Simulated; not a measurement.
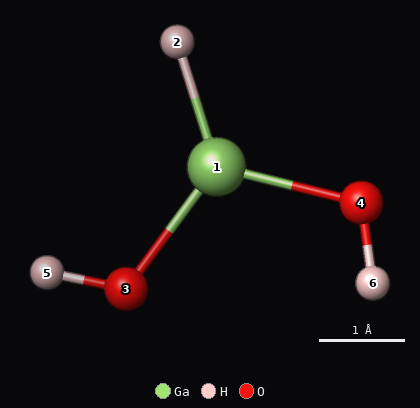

*The starting structure (ball-and-stick view, seen at a tilt; atoms are numbered from 1 in the order of the input). Sticks mark near contacts.*

Bond lengths as drawn: Ga–H 1.55 Å, Ga–O 1.78 to 1.79 Å and H–O 0.96 Å.

**Geometry relaxation, with input and output: GaH3O2**

GaH3O2, computed with RKS PBE0-D4/def2-TZVP.

Figures and captions count atoms from 1; the log counts them from 0 in places.

### The input
```yaml
crystal:
  periodic: [false, false, false]
  atoms:
    - {symbol: Ga, position_ang: [-0.606364, 1.258759, -0.457449]}
    - {symbol: H, position_ang: [0.634079, 1.987033, -1.025435]}
    - {symbol: O, position_ang: [-1.678752, 0.155268, -1.368783]}
    - {symbol: O, position_ang: [-1.159882, 1.518749, 1.212991]}
    - {symbol: H, position_ang: [-1.426757, 0.014340, -2.283018]}
    - {symbol: H, position_ang: [-1.958545, 1.025799, 1.416249]}
basis:
  gaussian: {orbitals: def2-TZVP}
hamiltonian: {xc: pbe0, dispersion: d4}
relax: {f_tol: 0.005, max_steps: 200}
```

Run as:
```bash
dft run in.yaml --threads 8 --pin off --events-out ev --progress --plain --max-ram 19148MiB
```

### Log
```
Functional definition: PBE0
  name "PBE0"
  cite "Adamo & Barone, J. Chem. Phys. 110, 6158 (1999) doi:10.1063/1.478522"
  cite "Perdew, Burke & Ernzerhof, Phys. Rev. Lett. 77, 3865 (1996) doi:10.1103/PhysRevLett.77.3865"
  parent pbe
  parameter a = 0.25
  parameter kappa = 0.804
  parameter beta = 0.06672455060314922
  exchange = (1 - a)*pbe_x(kappa = kappa, mu = beta*pi^2/3) + a*exact_x
  correlation = pbe_c(beta = beta)
847 factors; their error is unknown
mean field evaluation 1: about -56502.4655 eV, gradient 8.1e1 eV
mean field evaluation 2: about -56468.7647 eV, gradient 1.5e2 eV
mean field evaluation 4: about -56512.7696 eV, gradient 2.4e0 eV
mean field evaluation 8: about -56512.9792 eV, gradient 3.0e-1 eV
mean field -56512.97925170 eV, -2076.8136816270 hartree, gradient 5.8e-5 eV, S^2 0.000000; 0 other end points of the search recorded, 0 dependent functions left out
the calculation of the forces begins
reference -56512.97927801 eV, -2076.8136825938 hartree; 25, 25 occupied and 103, 103 virtual orbitals, 847 factors
relax step   1: F+E_penalty+E_count = -56513.04685737 eV  Δ(F+E_penalty+E_count) = +0.000e0 eV  max|allowed force component| = 1.182e-1 eV/Å  Δτ_max = 0.0000 Å  (25 SCF iters, accepted)
these checks for a lower state are left out or cut short: starts, cluster_reference, orbital_swaps, neighbouring_geometries, increment
847 factors; their error is unknown
mean field evaluation 16: about -56512.7678 eV, gradient 3.1e0 eV
mean field -56512.97847437 eV, -2076.8136530605 hartree, gradient 1.5e-5 eV, S^2 0.000000; 0 other end points of the search recorded, 0 dependent functions left out
the calculation of the forces begins
reference -56512.97850068 eV, -2076.8136540274 hartree; 25, 25 occupied and 103, 103 virtual orbitals, 847 factors
relax step   2: F+E_penalty+E_count = -56513.04608094 eV  Δ(F+E_penalty+E_count) = +7.764e-4 eV  max|allowed force component| = 1.234e-1 eV/Å  Δτ_max = 0.0441 Å  (29 SCF iters, rejected (line search))
these checks for a lower state are left out or cut short: starts, cluster_reference, orbital_swaps, neighbouring_geometries, increment
847 factors; their error is unknown
mean field -56512.98088416 eV, -2076.8137416185 hartree, gradient 1.4e-5 eV, S^2 0.000000; 0 other end points of the search recorded, 0 dependent functions left out
the calculation of the forces begins
reference -56512.98091047 eV, -2076.8137425853 hartree; 25, 25 occupied and 103, 103 virtual orbitals, 847 factors
relax step   3: F+E_penalty+E_count = -56513.04851920 eV  Δ(F+E_penalty+E_count) = -1.662e-3 eV  max|allowed force component| = 5.473e-3 eV/Å  Δτ_max = 0.0220 Å  (30 SCF iters, accepted)
these checks for a lower state are left out or cut short: starts, cluster_reference, orbital_swaps, neighbouring_geometries, increment
847 factors; their error is unknown
mean field evaluation 32: about -56512.9808 eV, gradient 2.5e-1 eV
mean field -56512.98088328 eV, -2076.8137415864 hartree, gradient 1.4e-5 eV, S^2 0.000000; 0 other end points of the search recorded, 0 dependent functions left out
the calculation of the forces begins
reference -56512.98090959 eV, -2076.8137425532 hartree; 25, 25 occupied and 103, 103 virtual orbitals, 847 factors
relax step   4: F+E_penalty+E_count = -56513.04852444 eV  Δ(F+E_penalty+E_count) = -5.237e-6 eV  max|allowed force component| = 5.422e-3 eV/Å  Δτ_max = 0.0014 Å  (32 SCF iters, accepted)
these checks for a lower state are left out or cut short: starts, cluster_reference, orbital_swaps, neighbouring_geometries, increment
847 factors; their error is unknown
mean field -56512.98088601 eV, -2076.8137416865 hartree, gradient 1.4e-5 eV, S^2 0.000000; 0 other end points of the search recorded, 0 dependent functions left out
the calculation of the forces begins
reference -56512.98091231 eV, -2076.8137426533 hartree; 25, 25 occupied and 103, 103 virtual orbitals, 847 factors
relax step   5: F+E_penalty+E_count = -56513.04852661 eV  Δ(F+E_penalty+E_count) = -2.172e-6 eV  max|allowed force component| = 2.074e-3 eV/Å  Δτ_max = 0.0006 Å  (32 SCF iters, accepted)
847 factors; their error is unknown
mean field evaluation 64: about -56512.9809 eV, gradient 5.8e-5 eV
```

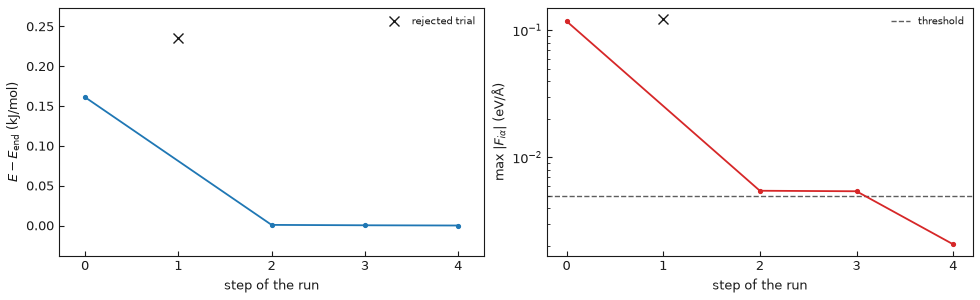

*Progress of the relaxation, step by step (the first geometry is step 0 here and step 1 in the log).*

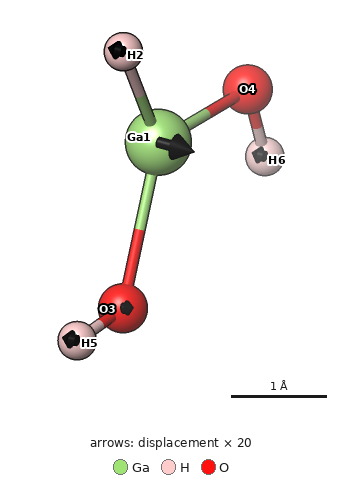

*The starting structure with the displacements as black arrows, magnified 20 times (ball-and-stick view, seen at a tilt). The two geometries are laid on each other by the best rigid fit.*

Over 4 geometry steps the energy falls by 0.16 kJ/mol. The largest force component goes from 0.12 to 0.0021 eV/Å. The line search rejected the trial step at point 1 (counted from 0) and went back. The largest move after the best rigid fit is that of Ga1, 0.023 Å. By element the largest moves are Ga 0.023 Å, H 0.010 Å, O 0.007 Å. (Atoms are counted from 1 in the order of the input.)

```
mean field -56512.98088601 eV, -2076.8137416865 hartree, gradient 1.4e-5 eV, S^2 0.000000; 1 other end points of the search recorded, 0 dependent functions left out
the calculation of the forces begins
reference -56512.98091231 eV, -2076.8137426533 hartree; 25, 25 occupied and 103, 103 virtual orbitals, 847 factors
Total energy: -56513.04855292 eV, -2076.8162283997 hartree
Atom 0 at    -0.619704     1.275816    -0.463812 Å, force    -0.001611    -0.000990     0.001721 eV/Å
Atom 1 at     0.639309     1.979417    -1.022162 Å, force     0.000658     0.000583    -0.000150 eV/Å
Atom 2 at    -1.681159     0.161312    -1.370007 Å, force     0.001065     0.000711    -0.002074 eV/Å
Atom 3 at    -1.159253     1.517541     1.211470 Å, force     0.000333     0.000532    -0.000025 eV/Å
Atom 4 at    -1.421742     0.006557    -2.280012 Å, force    -0.000888    -0.000824     0.000661 eV/Å
Atom 5 at    -1.953671     1.019304     1.419077 Å, force     0.000443    -0.000012    -0.000132 eV/Å
Dipole moment:     0.101513    -0.059484    -0.353725 e Å
```

### Trajectory as extended XYZ (Å, eV, eV/Å), 5 frames, from step=1 to step=5
```
6
Properties=species:S:1:pos:R:3:forces:R:3 step=1 energy=-56513.04686
Ga   -0.6064    1.2588   -0.4574   -0.1182   0.0631  -0.0038
H     0.6341    1.9870   -1.0254    0.0271  -0.0339   0.0123
O    -1.6788    0.1553   -1.3688    0.0469   0.0186   0.0396
O    -1.1599    1.5187    1.2130    0.0441  -0.0283  -0.0478
H    -1.4268    0.0143   -2.2830    0.0050  -0.0106  -0.0048
H    -1.9585    1.0258    1.4162   -0.0050  -0.0089   0.0046
6
Properties=species:S:1:pos:R:3:forces:R:3 step=2 energy=-56513.04608 accepted=F
Ga   -0.6315    1.2926   -0.4702    0.0549  -0.1234   0.0642
H     0.6439    1.9749   -1.0209   -0.0420   0.0326  -0.0097
O    -1.6763    0.1525   -1.3673    0.0006   0.0652   0.0048
O    -1.1526    1.5084    1.2165   -0.0184   0.0367  -0.0642
H    -1.4226    0.0080   -2.2806   -0.0022  -0.0025  -0.0009
H    -1.9571    1.0235    1.4171    0.0071  -0.0086   0.0059
6
Properties=species:S:1:pos:R:3:forces:R:3 step=3 energy=-56513.04852
Ga   -0.6200    1.2750   -0.4635   -0.0023   0.0012   0.0037
H     0.6384    1.9790   -1.0223    0.0026   0.0009  -0.0010
O    -1.6808    0.1600   -1.3702    0.0027   0.0033  -0.0011
O    -1.1588    1.5178    1.2120   -0.0010  -0.0027  -0.0055
H    -1.4213    0.0079   -2.2806   -0.0021  -0.0028   0.0012
H    -1.9537    1.0201    1.4192    0.0001   0.0000   0.0027
6
Properties=species:S:1:pos:R:3:forces:R:3 step=4 energy=-56513.04852
Ga   -0.6192    1.2754   -0.4637   -0.0054   0.0002   0.0034
H     0.6392    1.9796   -1.0223    0.0017   0.0001   0.0000
O    -1.6810    0.1610   -1.3697    0.0023   0.0012  -0.0022
O    -1.1593    1.5174    1.2115    0.0018   0.0004  -0.0012
H    -1.4220    0.0070   -2.2800   -0.0010  -0.0016   0.0005
H    -1.9539    1.0195    1.4188    0.0006  -0.0003  -0.0003
6
Properties=species:S:1:pos:R:3:forces:R:3 step=5 energy=-56513.04853
Ga   -0.6197    1.2758   -0.4638   -0.0016  -0.0010   0.0017
H     0.6393    1.9794   -1.0222    0.0007   0.0006  -0.0001
O    -1.6812    0.1613   -1.3700    0.0011   0.0007  -0.0021
O    -1.1593    1.5175    1.2115    0.0003   0.0005   0.0000
H    -1.4217    0.0066   -2.2800   -0.0009  -0.0008   0.0007
H    -1.9537    1.0193    1.4191    0.0004   0.0000  -0.0001
```

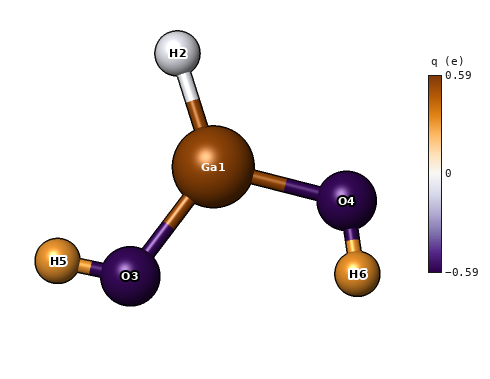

*Mulliken charges, as the colour of each atom (ball-and-stick view, seen on its broad side; atoms are numbered from 1 in the order of the input; Mulliken charges depend strongly on the basis).*

By element: Ga +0.55, H −0.05 to +0.32 and O −0.56 e.

### Key numbers

| quantity | value |
| --- | --- |
| outcome | converged |
| total energy | −56513.0486 eV |
| mean-field energy | −56512.9809 eV |
| dispersion energy | −0.0676 eV |
| SCF solution under orbital rotations | stable |
| largest force (length of the vector) at the end | 0.003 eV/Å |
| dipole moment | 1.79 D |
| hardware | 8 threads of Intel Xeon, 31 GiB of memory available, shared host |
| wall time | 2.2 s (CPU time 13 s) |
| peak memory | 0.48 GiB |
